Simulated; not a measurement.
# The self-interstitial O_i (6-fold void) in SiO2 (P3_221) at charge −1, part 2 of 3

Aim: the structure, spin and electronic states of O_i (6-fold void) in SiO2 (P3_221) with charge −1. The model is a cell of 72 host atoms with 1 O put in.

Plane-wave PAW DFT, PBEsol, HSE06 and PBE0; relaxation and single points of a defect supercell at fixed charge in a uniform background.

So far: Set-up; Relaxing the atoms, PBEsol.

### Step 2. Relaxing the atoms, PBEsol (continued)

Level of this step: plane-wave PAW DFT, PBEsol; relaxation of all atoms of a supercell at fixed charge in a uniform background; PAW set soft_1.

Step by step:

| step | energy less that of the first step (eV) | largest force component (eV/Å) |
| --- | --- | --- |
| 1 | 0.0000 | 4.6262 |
| 2 | -2.9293 | 3.7584 |
| 3 | -5.0234 | 2.1144 |
| 4 | -5.6843 | 0.3832 |
| 5 | -5.7222 | 0.6976 |
| 6 | -5.7632 | 0.2414 |
| 7 | -5.8200 | 0.3135 |
| 8 | -5.8476 | 0.2192 |
| 9 | -5.9115 | 0.2439 |
| 10 | -5.9330 | 0.2243 |
| 11 | -5.9983 | 0.2109 |
| 12 | -6.0451 | 0.2465 |
| 13 | -6.0955 | 0.1726 |
| 14 | -6.1338 | 0.2405 |
| 15 | -6.1937 | 0.4632 |
| 16 | -6.2717 | 0.5384 |
| 17 | -6.3643 | 0.2325 |
| 18 | -6.3756 | 0.2094 |
| 19 | -6.3532 | 0.3891 |
| 20 | -6.3792 | 0.0722 |
| 21 | -6.3809 | 0.0314 |
| 22 | -6.3811 | 0.0192 |

Relaxation step 19 was tried and not accepted.

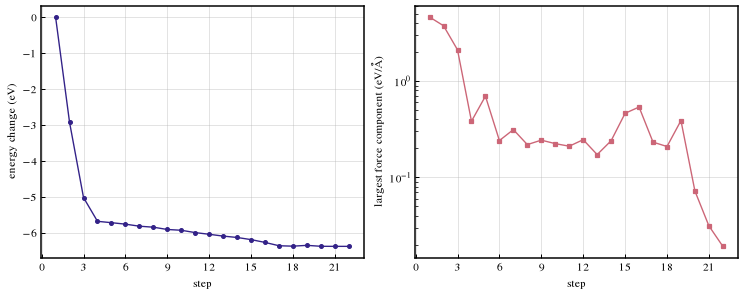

Energy and largest force along the relaxation.

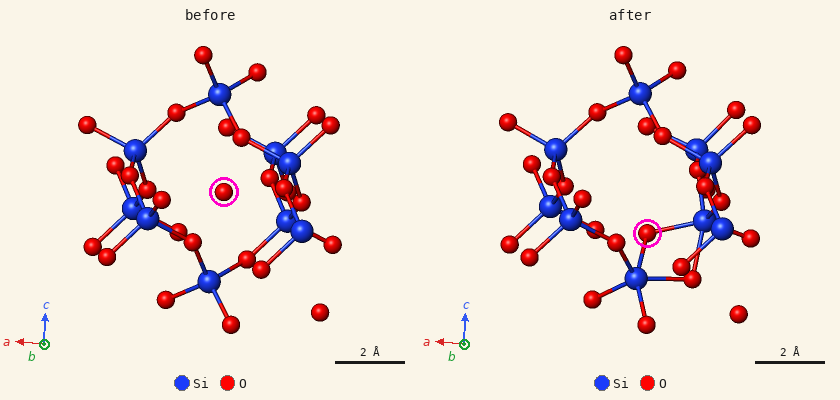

Before and after: the atoms that start within 5 Å of the centre. O73, which moves most, is ringed if it is among them. Bonds to atoms that aren't drawn are left out.

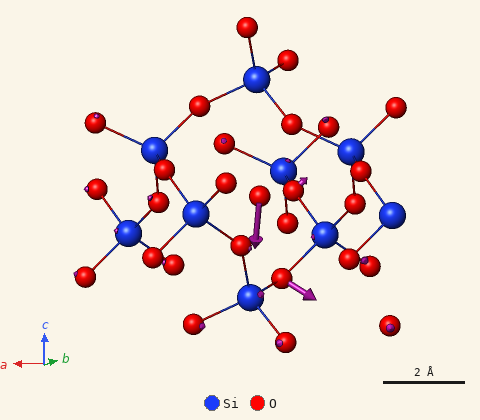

Displacements in the relaxation from the typed sites near the centre, scaled, the mean shift taken out; the longest in the cell stands for 1.57 Å. Bonds to atoms that aren't drawn are left out.

The atoms that moved most (Å, from the sites as typed, ahead of the random displacement, the mean shift of all atoms taken out):

| atom | dx | dy | dz | length |
| --- | --- | --- | --- | --- |
| O73 | 0.251 | -0.888 | -1.264 | 1.565 |
| O9 | -0.881 | 0.103 | -0.534 | 1.035 |
| O23 | -0.227 | -0.016 | 0.229 | 0.323 |
| O22 | 0.150 | -0.141 | 0.143 | 0.251 |
| O6 | -0.051 | 0.224 | -0.072 | 0.241 |
| Si37 | -0.132 | -0.144 | 0.067 | 0.207 |
| O8 | 0.080 | 0.172 | -0.033 | 0.193 |
| O42 | -0.127 | -0.127 | -0.015 | 0.180 |

The largest force component ends at 0.0192 eV/Å, within the tolerance of 0.02 eV/Å. The energy fell by 6.38 eV, counted from the randomly displaced start.

Neighbours of O73 at the end:

```csv
atom,distance (Å)
Si3,1.707
Si37,1.823
O9,2.007
O23,2.436
O42,2.525
O40,2.561
O43,2.804
O7,2.863
```

Among the atoms that came to bonding distance: Si3–O73 1.71 Å (from 2.18); Si37–O73 1.82 Å (from 2.65).

### Step 3. Relaxing the atoms, HSE06

A change of functional changes the forces, most of all where a carrier localises, so the structure is relaxed again under HSE06.

The sampling is now the zone centre alone.

Contents of qm1_M1.hrelax/input.yaml:

```yaml
crystal:
  checkpoint: "../qm1_M1.relax.run"
  host: checkpoint
total_charge: -1
basis:
  ecutwfc: 420
  xc_grid: 2
hamiltonian:
  xc: hse06
  pseudopotentials: { kind: paw, paw: { folder: soft_1 } }
kpoints:
  mp_grid: { grid: [1, 1, 1] }
magnetization:
  spin_polarized: true
  initial_magnetization: 1
  spin_locking: { lock_magnetization: hard }
scf:
  occupations: { method: fixed }
  max_iter: 80
output:
  forces: true
  charged_corrections:
    epsilon: [2.49, 2.49, 2.52]
    static_epsilon: [4.63, 4.63, 4.85]
    defect_position: [0.463281, 0.173531, 0.405135]
relax:
  f_tol: 0.03
  max_steps: 40
  escape_saddle: false
checkpoint:
  read: "../qm1_M1.relax.run"
  write: "../qm1_M1.hrelax.run"
  compress: false
  write_wavefunctions: true
  write_every: 100000
```

On the command line:

```sh
> dft run input.yaml --threads 8 --pin off --max-ram 18841MiB --backend cpu --events-out ev --progress --plain --runs-dir out
```

Numbers of over 12 decimals in the logs are rounded to 6 here.

Log:

```text
[...]
Warning: checkpoint.read: hamiltonian.xc differs: saved pbesol, current hse06; the SCF iterates under this deck's functional from the saved state
crystal.checkpoint: the structure is that of <dir>, a `relax` run, at its step 22: its result, under pbesol at a charge of -1 e; 73 atoms read, 0 with a starting moment; this deck's functional is hse06; crystal.structure_sha256 for this input is
exact exchange: scf.exx.singularity resolves to wigner_seitz, which cuts the screened interaction at the faces of the exchange supercell's Wigner-Seitz cell, so that each pair interacts once, at the shortest of its separations (the periodic images that this [...]
[...]
davidson cushion auto → on  (no smearing: the cushion is to keep the highest requested band from converging to the state above it; pin scf.eigensolver.cushion to override)
Crystal: 73 atoms, lattice volume = 923.038 Å³
Basis set: ecut = 420 eV, 18049 PW (Γ), exchange–correlation on 144×144×150 points (8 copies of the dense FFT grid, shifted against one another)
Bands: 269, of which v1, the nominal top of the filled ones, is band 196 counted from 1 (195 counted from 0)
Symmetry: 1 space group operations
[...]
k-points: 1
[...]
Starting moments: Σ|m| = 1 μB on 73 of 73 sites; this step starts from the density that it was given
[...]
iter 1 solved again at ethr=2.53e-4 eV; its pass at ethr=1.00e-1 eV (dr2=9.89e-1 eV) is discarded
[...]
SCF iter   2: F=—  HF=-43135.853845 eV  |F-HF|=—  |Δ(HF+E_count)|=   2.79e-1  Δρ=1.08e-3 (↑1.06e-3 ↓1.08e-3)  dr2=3.72e-2  dr2_m=6.84e-5  M=1.000 μB ∫|m|=1.100 μB  β_m=0.33  ethr=1.44e-5  ⟨swp⟩=4.0  Hψ=2843  notcnv=0
eigensolver tolerance schedule: the retry pair's looser diagonalisation over-reported the residual by 0.51 of it (diagonalisation noise at 0.56 of the residual, at the tolerance the schedule requests for it); [...]
SCF iter   3: F=—  HF=-43135.844055 eV  |F-HF|=—  |Δ(HF+E_count)|=   9.79e-3  Δρ=3.07e-4 (↑3.01e-4 ↓3.07e-4)  dr2=1.65e-3  dr2_m=2.86e-5  M=1.000 μB ∫|m|=1.100 μB  β_m=0.61  ethr=9.53e-6  ⟨swp⟩=3.0  Hψ=1196  notcnv=0
[...]
SCF iter  10: F=-43135.844087 eV  HF=-43135.844087 eV  |F-HF|=5.11e-9  |Δ(HF+E_count)|=   3.37e-8  Δρ=1.04e-6 (↑8.46e-7 ↓1.04e-6)  dr2=1.39e-8  dr2_m=3.82e-9  M=1.000 μB ∫|m|=1.100 μB  ethr=2.70e-11  ⟨swp⟩=4.0  Hψ=1405  notcnv=0
SCF 1 converged in 10 iterations: F = -43135.844087 eV  dr2 = 1.39e-8
[...]
Exchange kernel: α = 0.2500, screened, ω = 0.2079 Å⁻¹, Wigner–Seitz truncation, v(0) = 894.8054 eV·Å³, q-mesh 1×1×1, nearest image of the exchange supercell L = 9.90 Å, pair-density grid 45×45×54, without the augmentation charges, whose exchange is taken in [...]
Frozen-core exchange: fock
[...]
SCF iter   7: F=-43143.591483 eV  HF=-43143.591486 eV  |F-HF|=3.62e-6  |Δ(HF+E_count)|=   1.77e-5  Δρ=2.25e-5 (↑2.10e-5 ↓2.25e-5)  dr2=5.17e-6  dr2_m=1.83e-6  M=1.000 μB ∫|m|=1.155 μB  ethr=2.02e-8  ⟨swp⟩=5.0  Hψ=1472  notcnv=0
SCF 2 stopped early in 7 iterations: F = -43143.591483 eV  dr2 = 5.17e-6
  Residual-converged pass: ⟨swp⟩=4.0  Hψ=1497  notcnv=0  max |occ|·‖R‖ = 6.0e-6 eV (tolerance 6.7e-6 eV)  dr2=5.20e-6  dr2_m=1.84e-6  dr2_onsite=7.00e-7  max |Δocc| = 0.0e0
hybrid outer 1: dexx = +1.454e-1 eV, tail = 1.56e-4 eV
SCF iter   1: F=—  HF=-43143.590381 eV  |F-HF|=—  |Δ(HF+E_count)|=         —  Δρ=2.29e-5 (↑2.29e-5 ↓2.19e-5)  dr2=7.77e-6  dr2_m=2.25e-7  M=1.000 μB ∫|m|=1.155 μB  β_m=0.30  ethr=2.00e-7  ⟨swp⟩=5.0  Hψ=1463  notcnv=0
[...]
SCF iter   5: F=-43143.590383 eV  HF=-43143.590383 eV  |F-HF|=6.96e-8  |Δ(HF+E_count)|=   3.80e-8  Δρ=1.92e-6 (↑1.92e-6 ↓1.87e-6)  dr2=8.66e-8  dr2_m=2.94e-9  M=1.000 μB ∫|m|=1.155 μB  ethr=3.46e-11  ⟨swp⟩=7.0  Hψ=1804  notcnv=0  defer=6
SCF 3 converged in 5 iterations: F = -43143.590383 eV  dr2 = 8.66e-8
[...]
hybrid outer 2: dexx = +2.291e-6 eV, tail = 2.14e-7 eV, Δε = 1.67e-3 eV (about 6.48e-5 eV left of the loop's levels), ΔF = 2.60e-3 eV/Å (tail 7.72e-4)
this state was not tested for a lower state beside it, because the functional holds exact exchange (a hybrid, or Hartree-Fock), whose exchange loop this test does not read (fock_operator); [...]
relax step   1: F+E_penalty+E_count = -43143.59038282 eV  Δ(F+E_penalty+E_count) = +0.000e0 eV  max|allowed force component| = 4.866e-1 eV/Å  Δτ_max = 0.0000 Å  (22 SCF iters, accepted)
[...]
relax step   2: F+E_penalty+E_count = -43143.66144650 eV  Δ(F+E_penalty+E_count) = -7.106e-2 eV  max|allowed force component| = 2.014e-1 eV/Å  Δτ_max = 0.0163 Å  (7 SCF iters, dr2 threshold 1.48e-5 eV, accepted)
relax step   3: F+E_penalty+E_count = -43143.74686539 eV  Δ(F+E_penalty+E_count) = -8.542e-2 eV  max|allowed force component| = 5.082e-1 eV/Å  Δτ_max = 0.0333 Å  (10 SCF iters, dr2 threshold 2.54e-6 eV, accepted)
relax step   4: F+E_penalty+E_count = -43143.78556411 eV  Δ(F+E_penalty+E_count) = -3.870e-2 eV  max|allowed force component| = 1.162e-1 eV/Å  Δτ_max = 0.0554 Å  (9 SCF iters, dr2 threshold 4.43e-5 eV, accepted)
relax step   5: F+E_penalty+E_count = -43143.78754224 eV  Δ(F+E_penalty+E_count) = -1.978e-3 eV  max|allowed force component| = 1.087e-1 eV/Å  Δτ_max = 0.0388 Å  (12 SCF iters, accepted)
[...]
relax step   6: F+E_penalty+E_count = -43143.78957895 eV  Δ(F+E_penalty+E_count) = -2.037e-3 eV  max|allowed force component| = 1.633e-2 eV/Å  Δτ_max = 0.0145 Å  (11 SCF iters, accepted)
hybrid SCF converged: 2 outer / 11 inner (+0 warm-up), last move |dexx| = 5.74e-6 eV, tail = 1.15e-7 eV
Magnetization: 1.0000 μB (196.0000 up, 195.0000 down)
Absolute magnetization: 1.1492 μB (∫|ρ↑−ρ↓|, with the PAW one-centre terms)
[...]
Per-site moments (μB) at R_I (Å): [(7.288868040399604e-5, 0.659000), (-0.000167178, 0.659553), (-0.00392471, 0.678910), [... 70 left out ...]
Free energy (F): -43143.789579 eV
[...]
Internal energy: -43143.789579 eV  (E = F + TS)
E sigma→0 (E₀):  -43143.789579 eV
Fermi energy:    1.874109 (↑ 1.874109, ↓ 1.809842) eV
[...]
--- Forces (eV/Å), atoms counted from 1 ---
  atom   1  Si    -0.00000536     0.00186385    -0.00145356
  atom   2  Si     0.00279638    -0.00504670     0.00001943
  atom   3  Si     0.01318572    -0.00669730     0.00806412
  [... 3 atoms left out ...]
  atom   7  O     -0.00224985     0.00235959    -0.00019918
  [... 3 atoms left out ...]
  atom  11  Si    -0.00284579    -0.00013221     0.00363007
  [... 5 atoms left out ...]
  atom  17  O      0.00033954    -0.00036253     0.00096517
  [... 5 atoms left out ...]
  atom  23  O      0.00289343     0.00344973    -0.00397619
  [... 13 atoms left out ...]
  atom  37  Si     0.00327104    -0.00893147     0.01631201
  [... 2 atoms left out ...]
  atom  40  O      0.00178535     0.00530251     0.00002096
  [... 2 atoms left out ...]
  atom  43  O     -0.00498392     0.00419955     0.00139559
  [... 7 atoms left out ...]
  atom  51  O     -0.00285931     0.00014477    -0.00155346
  [... 21 atoms left out ...]
  atom  73  O     -0.01020227     0.00000741    -0.00263701
  max |Σ_I F_I| component: 1.14e-3 eV/Å
[...]
--- Band table (eV) ---
[...]
guard bands above this table: 25 of the run's 269 bands. The solve was not asked for them (output.publish_guard_bands: true or output.eigenvalues: true publishes all)
--- Relaxed structure (6 steps of the walk, 6 accepted, 0 SCFs on fresh bases) ---
  F+E_penalty+E_count = -43143.78957895 eV   max|allowed force component| = 1.633e-2 eV/Å
  atoms:
    - { symbol: Si, position: [0.003270, 0.244983, 0.168016] }
    - { symbol: Si, position: [0.277276, 0.275402, -0.000301] }
    - { symbol: Si, position: [0.247909, 0.003646, 0.331517] }
    [... 3 atoms left out ...]
    - { symbol: O, position: [0.209071, 0.131470, 0.394822] }
    [... 3 atoms left out ...]
    - { symbol: Si, position: [0.261496, 0.261231, 0.499147] }
    [... 5 atoms left out ...]
    - { symbol: O, position: [0.421474, 0.294676, 0.564824] }
    [... 5 atoms left out ...]
    - { symbol: O, position: [0.269610, 0.921307, 0.459099] }
    [... 13 atoms left out ...]
    - { symbol: Si, position: [0.477585, 0.220046, 0.172164] }
    [... 2 atoms left out ...]
    - { symbol: O, position: [0.565336, 0.368568, 0.268166] }
    [... 2 atoms left out ...]
    - { symbol: O, position: [0.719577, 0.126676, 0.402601] }
    [... 7 atoms left out ...]
    - { symbol: O, position: [0.629869, 0.208481, 0.604287] }
    [... 21 atoms left out ...]
    - { symbol: O, position: [0.437996, 0.074217, 0.291108] }
```

It took 8.5 min on 8 threads of Arm Neoverse V2, shared host; peak memory 2.7 GiB; 65 min of CPU time.

Relaxation path:

```csv
step,energy less that of the first step (eV),largest force component (eV/Å)
1,0.0000,0.4866
2,-0.0711,0.2014
3,-0.1565,0.5082
4,-0.1952,0.1162
5,-0.1972,0.1087
6,-0.1992,0.0163
```

The atoms that moved most (Å):

| atom | dx | dy | dz | length |
| --- | --- | --- | --- | --- |
| O43 | 0.039 | -0.034 | 0.041 | 0.066 |
| O72 | 0.026 | 0.035 | 0.044 | 0.062 |
| O41 | 0.007 | -0.046 | -0.039 | 0.061 |
| O59 | 0.024 | -0.042 | -0.033 | 0.059 |
| O49 | 0.030 | 0.034 | -0.037 | 0.059 |
| O60 | -0.041 | 0.015 | -0.036 | 0.057 |
| O26 | -0.043 | -0.003 | 0.035 | 0.056 |
| O44 | -0.037 | -0.019 | 0.035 | 0.055 |

The largest force component ends at 0.0163 eV/Å, within the tolerance of 0.03 eV/Å. The energy fell by 0.20 eV.

Neighbours of O73 at the end:

```csv
atom,distance (Å)
Si3,1.705
Si37,1.829
O9,1.978
O23,2.426
O42,2.530
O40,2.543
O7,2.830
O43,2.839
```

### Step 4. Levels and charges at this geometry

This run also reports how far each state near the gap is spread, and the spin density at the nuclei.

Contents of qm1_M1.hyb/input.yaml:

```yaml
crystal:
  checkpoint: "../qm1_M1.hrelax.run"
  host: checkpoint
total_charge: -1
basis:
  ecutwfc: 420
  xc_grid: 2
hamiltonian:
  xc: hse06
  pseudopotentials: { kind: paw, paw: { folder: soft_1 } }
kpoints:
  mp_grid: { grid: [1, 1, 1] }
magnetization:
  spin_polarized: true
  initial_magnetization: 1
  spin_locking: { lock_magnetization: hard }
scf:
  occupations: { method: fixed }
  max_iter: 80
output:
  forces: true
  charged_corrections:
    epsilon: [2.49, 2.49, 2.52]
    static_epsilon: [4.63, 4.63, 4.85]
    defect_position: [0.463281, 0.173531, 0.405135]
  eigenvalues: true
  eigenstates: { localisation: true }
  populations: true
  efg: {}
  write_density: true
  write_potential: true
  volumetric_format: npy
checkpoint:
  read: "../qm1_M1.hrelax.run"
  write: "../qm1_M1.hyb.run"
  compress: false
  write_wavefunctions: false
  write_every: 100000
```

Log:

```text
[...]
Crystal: 73 atoms, lattice volume = 923.038 Å³
Basis set: ecut = 420 eV, 18049 PW (Γ), exchange–correlation on 144×144×150 points (8 copies of the dense FFT grid, shifted against one another)
Bands: 269, of which v1, the nominal top of the filled ones, is band 196 counted from 1 (195 counted from 0)
Symmetry: 1 space group operations
[...]
k-points: 1
[...]
Stability of the state it starts from, as read at its close in the collinear treatment: not read, because the functional holds exact exchange (a hybrid, or Hartree-Fock), whose exchange loop this test does not read (fock_operator); its run was given moments
[...]
Frozen-core exchange: fock
[...]
atom  73  O  V_zz =   +12.078371   η = 0.9586   by run symmetry: allowed
[...]
F Makov-Payne    = n/a  (the rows are of the electrons' constant alone; dft place-levels tells what screens the charge)
[...]
--- Band table (eV) ---
[...]
--- Löwdin populations: 73 sites ---
  site symbol       q [e]    m [muB]
     0     Si      2.2066     0.0002
     1     Si      2.2280    -0.0013
     2     Si      2.2708    -0.0263
[...]
6      O      6.7943    -0.0015
[...]
10     Si      2.2122    -0.0002
[...]
16      O      6.7923     0.0000
[...]
22      O      6.8008     0.0024
[...]
36     Si      2.2707    -0.0251
  [... 2 atoms left out ...]
    39      O      6.7915    -0.0012
  [... 2 atoms left out ...]
    42      O      6.7866     0.0046
  [... 7 atoms left out ...]
    50      O      6.7921     0.0001
  [... 21 atoms left out ...]
    72      O      6.5747     0.5705
  spilling = 0.013767 (of n_electrons = 391.000000)
[key lines of the parts left out:]
Magnetization: 1.0000 μB (196.0000 up, 195.0000 down)
Free energy (F): -43143.789579 eV
Fermi energy:    1.874092 (↑ 1.874092, ↓ 1.809826) eV
```

Run time: 92 s. Hardware: 8 threads; peak memory 2.5 GiB; 11 min of CPU time.

In the SCF lines HF is the Harris–Foulkes energy and dr2 the Hartree energy of the density residual, in eV; the loop may stop once dr2 is under the threshold and the program's other checks hold. Hψ counts applications of the Hamiltonian.

From eigenstates.tsv, first k-point; energies on the run's zero. The participation number counts the atoms that a state is spread over, of 73; bands count from 0.

```csv
spin,band,energy (eV),occupation,participation,largest share on,share
down,189,1.075,1.00,21.3,O8,0.12
down,190,1.137,1.00,11.3,O22,0.23
down,191,1.266,1.00,16.2,O42,0.13
down,192,1.437,1.00,6.7,O8,0.32
down,193,1.600,1.00,7.6,O23,0.23
down,194,1.810,1.00,3.7,O73,0.41
down,195,6.005,0.00,2.4,O73,0.49
down,196,8.878,0.00,66.6,O54,0.02
down,197,10.818,0.00,54.7,O27,0.04
down,198,10.885,0.00,57.7,O41,0.03
down,199,11.150,0.00,50.9,O13,0.04
up,190,1.063,1.00,30.4,O14,0.08
up,191,1.213,1.00,12.8,O23,0.20
up,192,1.372,1.00,6.2,O8,0.31
up,193,1.404,1.00,11.0,O73,0.19
up,194,1.528,1.00,8.3,O73,0.19
up,195,1.874,1.00,3.1,O9,0.41
up,196,8.872,0.00,66.8,O54,0.02
up,197,10.811,0.00,55.3,O27,0.04
up,198,10.871,0.00,57.9,O41,0.03
up,199,11.146,0.00,51.4,O13,0.04
up,200,11.214,0.00,50.4,O35,0.04
```

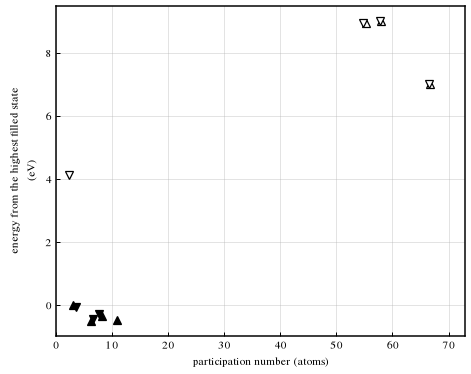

States next to the filling edge at the first k-point: energy against spread. Filled marks are occupied, open marks empty; triangles up and down are the spins.

Under HSE06 at the zone centre alone, the highest filled state is spin up, spread over 3 of 73 atoms, and the lowest empty one, 4.13 eV above it, is spin down, spread over 2 of 73 atoms.

Löwdin populations of the atoms near the centre, and their excess over far atoms of the same element, which can also hold differences between inequivalent host sites (the log counts sites from 0):

| atom | distance from the centre (Å) | electrons | excess |
| --- | --- | --- | --- |
| O73 | 1.52 | 6.575 | -0.218 |
| Si3 | 2.10 | 2.271 | 0.063 |
| O40 | 2.24 | 6.791 | -0.001 |
| O17 | 2.26 | 6.792 | -0.001 |
| O23 | 2.34 | 6.801 | 0.008 |
| O7 | 2.34 | 6.794 | 0.001 |
| Si37 | 2.57 | 2.271 | 0.063 |
| O51 | 2.64 | 6.792 | -0.001 |

The largest moments in the atoms' spheres: O73 0.46, O9 0.39, O6 0.01, O43 0.01, Si3 0.00, Si37 0.00 μB.

Isotropic hyperfine couplings from the contact spin densities (Fermi contact term with core polarisation, no dipolar part), the largest:

```
atom  isotope  distance from the centre (Å)  contact spin density (e/Å³)  A (MHz)
Si37     29Si                          2.57                       -0.408     53.7
 Si3     29Si                          2.10                       -0.391     51.5
  O9      17O                          2.89                        0.216    -19.4
 O73      17O                          1.52                        0.197    -17.7
  O6      17O                          4.88                       0.0738     -6.6
 O43      17O                          2.80                       0.0513     -4.6
 O42      17O                          3.55                      -0.0431      3.9
 O40      17O                          2.24                      -0.0245      2.2
  O7      17O                          2.34                      -0.0217      1.9
 O22      17O                          3.76                      -0.0199      1.8
```

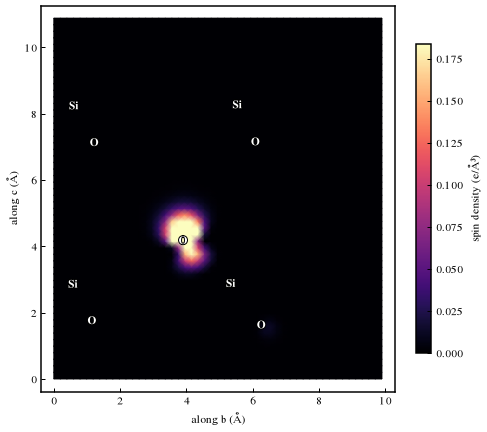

Spin density in the bc plane at fractional x = 0.463, through the centre, with atoms of O and Si within 0.45 Å of it.

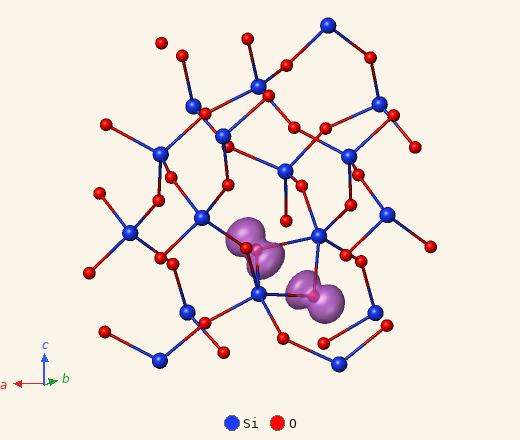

Surface of spin density = 0.11 e/Å³, which holds about 70 % of the integral of its size. Atoms within 5.5 Å of the centre are drawn. Bonds to atoms that aren't drawn are left out.

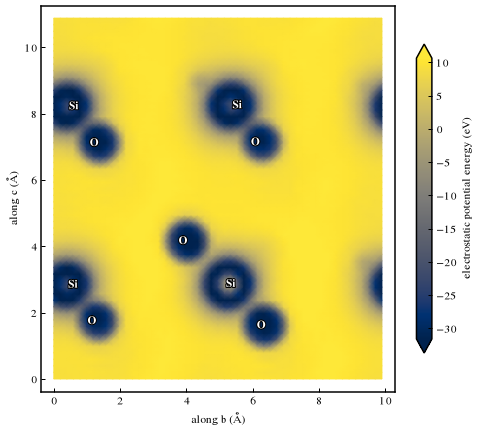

Electrostatic potential energy in the bc plane at fractional x = 0.463, through the centre, with atoms of O and Si within 0.45 Å of it. With pseudopotentials it is smooth inside the atoms' cores, unlike the true potential.

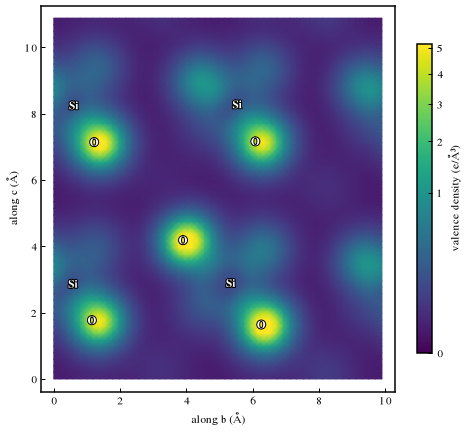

Valence density in the bc plane at fractional x = 0.463, through the centre, with atoms of O and Si within 0.45 Å of it. It is the smooth field of the valence electrons, not physical close to the nuclei. The colour scale is stretched toward low values.

(Part 2 of 3 ends here.)

[Logs are printed without paths, hosts, clocks, repeated set-up lines and the standing remarks that a program may print on its own settings, such as how far it seeks lower states.]

[Hosts, paths, dates, database ids (printed as entryN), source tags and the programs' standing remarks are cut or masked in the printed files.]

[A defect's name tells the site on which it was built; relaxed atoms can leave that site.]

[For some hosts the program warned that the k-mesh of the response run may be too coarse for force constants and the static dielectric constant; such warnings are not shown here.]
